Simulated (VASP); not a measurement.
# Magnetic order in a calculation of SmCu₅

SmCu₅ (space group P6/mmm, No. 191). Collinear spins, PBEsol in VASP. Arrows show the moments; their direction in space is only a way to draw them. Other atoms are drawn small. Thin lines mark a cell that repeats in the calculation.

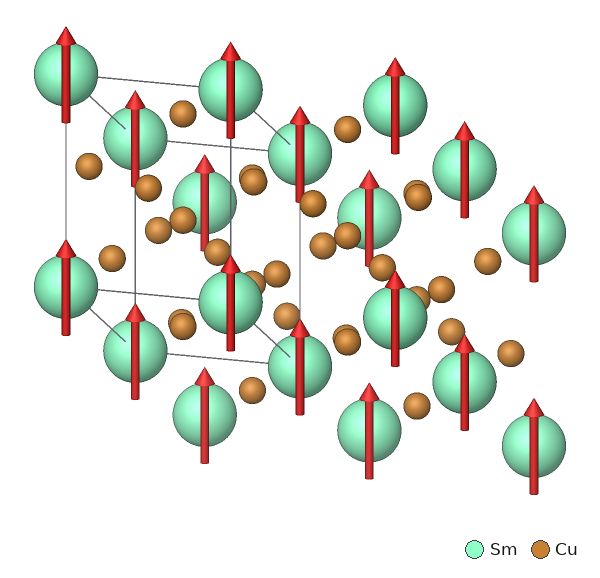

The Sm atoms carry 5.47 μB each, as VASP attributes them to the atoms. The cell that ran holds one such atom, so the moments of all Sm atoms are parallel by construction. One run doesn't tell whether another order has a lower energy.

Measured cost: 52 s on 2 MPI ranks of Intel Xeon 6975P-C (Granite Rapids), shared host (VASP, SCF, PBEsol, spin-polarised, SmCu5, 6 atoms, k-mesh 4×4×4, cutoff 410 eV).
